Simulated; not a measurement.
## Single-point calculation of GaAs

GaAs (R3m, 2 atoms in the cell), computed with DFT PBE, scalar-relativistic, plane waves, PAW, no spin polarisation.

The structure derives from an entry of the Crystallography Open Database. It belongs to a series of runs on one base structure; here: band edges of the strained film's bulk. Figures and captions count atoms from 1; the log counts them from 0 in places.

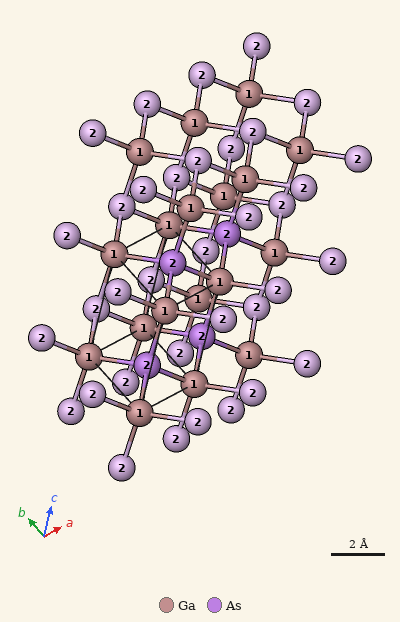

Fig. 1: The structure (ball-and-stick view of the reduced cell, repeated 2 × 1 × 2, seen at an oblique angle; neighbours outside the cell are drawn fainter; atoms are numbered from 1 in the order of the input). An atom can appear more than once, as a periodic image. Near neighbours in the periodic cell (some may lie outside the picture): Ga has 4 As at 2.49 to 2.55 Å; As has 4 Ga at 2.49 to 2.55 Å.

Key numbers

- outcome: converged
- space group (tolerance 0.01 Å): R3m (160)
- electrons treated: 28
- free energy: −8639.8060 eV
- Fermi energy: 6.905 eV
- gap on the k-point mesh: 0.22 eV
- gap on the band path: 0.09 eV
- pressure: −3.01 GPa
- largest force (length of the vector): 0.004 eV/Å
- hardware: 1 thread of Arm Neoverse V2, 24 GiB of memory available, shared host
- wall time: 29 s
- peak memory: 0.5 GiB

The input
```yaml
crystal:
  lattice:
    - [4.214404788, 1.6e-09, 0.0001565363]
    - [-2.1072023925, 3.6497816091, -0.0001565363]
    - [2.1073202948, -1.2166619395, 3.2698821629]
  atoms:
    - { symbol: Ga, position: [0.0020153404, -0.0020153404, -0.0060365957] }
    - { symbol: As, position: [0.7479846596, 0.2520153404, 0.7560365957] }
basis:
  ecutwfc: 420
kpoints:
  mp_grid: { grid: [9, 9, 11] }
  band_path: { path: [VBM, CBM], npoints: 2 }
hamiltonian:
  xc: pbe
scf:
  occupations: { method: gaussian, width: 0.02 }
output:
  forces: true
  stress: true
  eigenvalues: true
```

Command:
```bash
dft run input.yaml --threads 1 --pin off --max-ram 2560MiB --backend cpu --events-out ev --progress --plain --runs-dir out
```

Log
```
Engine: dft, aarch64-unknown-linux-gnu
Pseudopotentials: kind: paw
Pseudopotential: Ga, paw, valence charge 13, recommended cutoff 420 eV (normal), Ga.paw
Pseudopotential: As, paw, valence charge 15, recommended cutoff 420 eV (normal), As.paw
Functional definition: PBE
  parameter kappa = 0.804
  parameter beta = 0.06672455060314922
  exchange = pbe_x(kappa = kappa, mu = beta*pi^2/3)
  correlation = pbe_c(beta = beta)
Crystal: 2 atoms, lattice volume = 50.295 Å³
Basis set: ecut = 420 eV, 971 PW (Γ), exchange–correlation on 60×60×60 points (8 copies of the dense FFT grid, shifted against one another)
Bands: 18, of which v1, the nominal top of the filled ones, is band 14 counted from 1 (13 counted from 0)
Symmetry: 2 space group operations
Space group: Cm (ITA 8), of the structure as read, at distance tolerance 3.7e-5 Å
k-points: 250 of 891 (time reversal used)
Non-local potential: Ga, projectors of the file, l = 0: 2, l = 1: 2, l = 2: 3, l = 3: 1
Non-local potential: As, projectors of the file, l = 0: 2, l = 1: 2, l = 2: 3, l = 3: 1
PAW form: soft (Blöchl's): semilocal exchange-correlation on the pseudo side does not see the compensation charge
PAW one-centre angular grid: Ga, 590 points (default); XC on 64 Gauss nodes
PAW one-centre angular grid: As, 590 points (default); XC on 64 Gauss nodes
Initial density: superposition of atomic densities (neutral atoms: chi_scale 0, normalization atom), corrected by the library's trained network
Initial wavefunctions: pseudopotential atomic-orbital guess
Functional: x = pbe(κ = 0.804, μ = 0.2195149727645171), c = pbe(β = 0.06672455060314922)
SCF iter   1: F=—  HF=-8639.806863 eV  |F-HF|=—  |Δ(HF+E_count)|=         —  Δρ=1.85e-3  dr2=3.11e-3  ethr=1.77e-3  ⟨swp⟩=6.0  Hψ=20867  notcnv=0
preconditioner: auto → none  [insulator: Δε(μ)=0.221 eV  Ē_g=14.989 eV  σ=0.020 eV  W_gap=1.00  n_scr=14 (ndim 8)  ℏωp=22.2 eV  f_vac=0.115  D(μ)=0.00/eV (n_scr^D=0)  ε∞_Penn≈3.2]
SCF iter   2: F=—  HF=-8639.805998 eV  |F-HF|=—  |Δ(HF+E_count)|=   8.65e-4  Δρ=7.97e-4  dr2=3.45e-4  ethr=1.11e-5  ⟨swp⟩=2.0  Hψ=9750  notcnv=0
SCF iter   3: F=—  HF=-8639.805959 eV  |F-HF|=—  |Δ(HF+E_count)|=   3.88e-5  Δρ=2.86e-4  dr2=5.15e-5  ethr=1.23e-6  ⟨swp⟩=2.0  Hψ=7347  notcnv=0
SCF iter   4: F=—  HF=-8639.805976 eV  |F-HF|=—  |Δ(HF+E_count)|=   1.66e-5  Δρ=1.02e-4  dr2=4.49e-6  ethr=1.84e-7  ⟨swp⟩=2.0  Hψ=6750  notcnv=0
SCF iter   5: F=—  HF=-8639.805984 eV  |F-HF|=—  |Δ(HF+E_count)|=   7.86e-6  Δρ=2.46e-5  dr2=1.40e-7  ethr=1.60e-8  ⟨swp⟩=2.1  Hψ=6830  notcnv=0
SCF iter   6: F=-8639.805984 eV  HF=-8639.805984 eV  |F-HF|=2.31e-8  |Δ(HF+E_count)|=   9.02e-8  Δρ=7.68e-6  dr2=2.52e-8  ethr=3.57e-10  ⟨swp⟩=5.0  Hψ=20378  notcnv=0
SCF 1 converged in 6 iterations: F = -8639.805984 eV  dr2 = 2.52e-8
  greatest PAW one-centre occupation: 0.999 electrons in one spin orbital (limit 2), on the As atom at site 1 (counted from 0), in its partial waves of l = 2
```

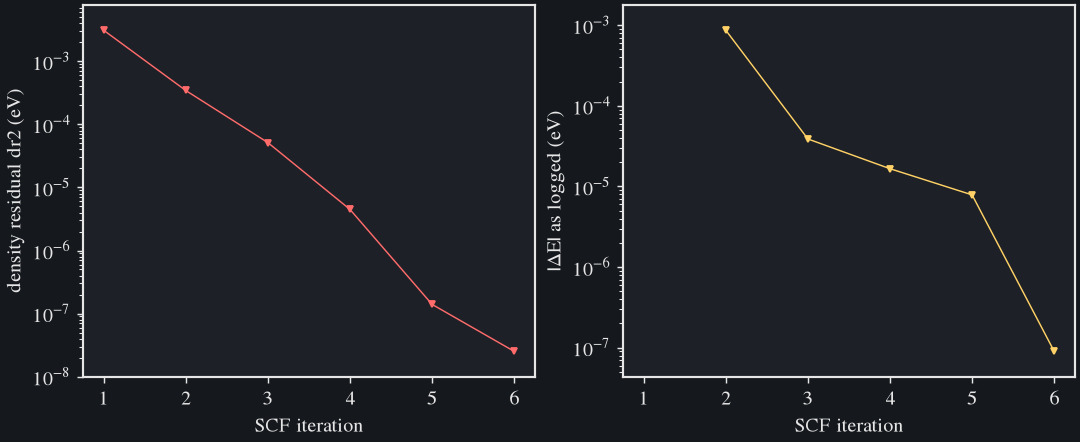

Fig. 2: Convergence of the self-consistent field: density residual dr2 and size of the energy change against the SCF iteration. The residual falls at every step.

```
NSCF: frozen V_eff on 68 k-points
NSCF: frozen V_eff on 68 k-points
NSCF: frozen V_eff on 68 k-points
NSCF: frozen V_eff on 46 k-points
NSCF: frozen V_eff on 16 k-points
NSCF: frozen V_eff on 19 k-points
NSCF: frozen V_eff on 5 k-points
NSCF: frozen V_eff on 14 k-points
NSCF: frozen V_eff on 10 k-points
NSCF: frozen V_eff on 19 k-points
NSCF: frozen V_eff on 6 k-points
NSCF: frozen V_eff on 14 k-points
NSCF: frozen V_eff on 8 k-points
NSCF: frozen V_eff on 14 k-points
NSCF: frozen V_eff on 6 k-points
NSCF: frozen V_eff on 18 k-points
NSCF: frozen V_eff on 8 k-points
NSCF: frozen V_eff on 3 k-points
SCF converged after 6 iterations
Free energy (F): -8639.805984 eV
Harris-Foulkes:  -8639.805984 eV  (|F-HF|=2.31e-8)
Internal energy: -8639.805984 eV  (E = F + TS)
E sigma→0 (E₀):  -8639.805984 eV
Fermi energy:    6.905188 eV
--- Per-component energies (eV) ---
  E_band       = -345.433787
  E_kinetic    = 216.745454
  E_local      = -4069.657785  (includes V_loc(G=0)·N_el)
  E_nonlocal   = -245.811865
  E_hartree    = 2034.476225
  E_xc         = -147.087806
  E_vxc        = -135.604231  (∫ρ·V_xc dr)
  E_paw        = -3824.482514  (= ΣΔE_a)
  E_vpaw       = -180.053505  (= ΣTr[D̂ρ^β])
  E_aug_tail   = -0.000098  (compensation charges beyond the density's cutoff)
  E_ewald      = -2603.987595
  E_smearing   = -0.000000  (= −TS)
  E_closure    = -0.000000  (closes the sum)
  Σ components = -8639.805984   (vs F -8639.805984, Δ=0.00e0)
--- Forces (eV/Å), atoms counted from 1 ---
  atom   1  Ga    -0.00004213     0.00002432    -0.00440447
  atom   2  As     0.00004213    -0.00002433     0.00441470
  max |Σ_I F_I| component: 1.02e-5 eV/Å
--- Stress (GPa, compression-positive) ---
       -4.521766       0.001078      -0.000264
        0.001078      -4.520521       0.000152
       -0.000264       0.000152      -0.002517
  P = ⅓ Tr σ = -3.0149 GPa (-30.149 kbar)
--- Band table (eV; the first three rows and the last of 250) ---
  k-point 0: bands = ["-28.2364", "-28.2363", "-28.2297", "-28.2258", "-28.2257", "-7.8241", "-7.8224", "-7.8224", "-7.7672", "-7.7672", "-5.2063", "6.4612", "6.7181", "6.7183", "7.0146", "10.3462", "10.3469", "10.9137"]
  k-point 1: bands = ["-28.2364", "-28.2363", "-28.2297", "-28.2257", "-28.2257", "-7.8294", "-7.8208", "-7.8208", "-7.7672", "-7.7672", "-5.1156", "5.4212", "6.5878", "6.5881", "7.6562", "10.5417", "10.5424", "10.9329"]
  k-point 2: bands = ["-28.2363", "-28.2363", "-28.2297", "-28.2256", "-28.2255", "-7.8432", "-7.8169", "-7.8169", "-7.7671", "-7.7671", "-4.8526", "4.0360", "6.2939", "6.2943", "7.8073", "10.9515", "10.9521", "11.5338"]
  k-point 249: bands = ["-28.2364", "-28.2355", "-28.2293", "-28.2259", "-28.2249", "-7.8986", "-7.7931", "-7.7882", "-7.7816", "-7.7585", "-3.1386", "0.4927", "4.3695", "4.3764", "8.2905", "9.2400", "15.2212", "15.7646"]
```

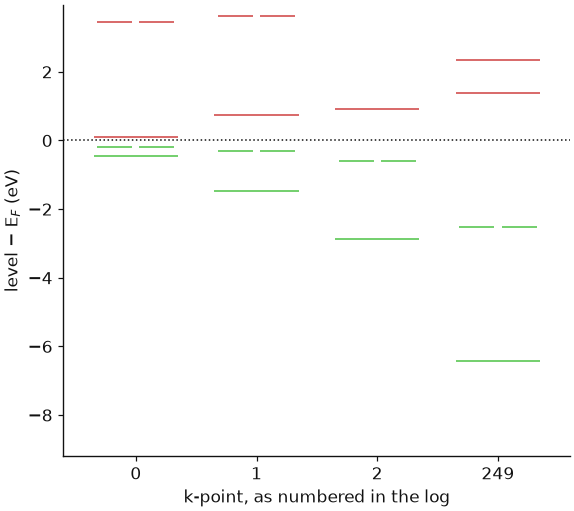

Fig. 3: Kohn–Sham levels near the Fermi level (dotted) at the few k-points that the log prints; levels within 0.02 eV of each other stand side by side. Among these points the highest filled and lowest empty levels are 0.30 eV apart; the gap on the full mesh, 0.22 eV, has an edge at a point that isn't printed.
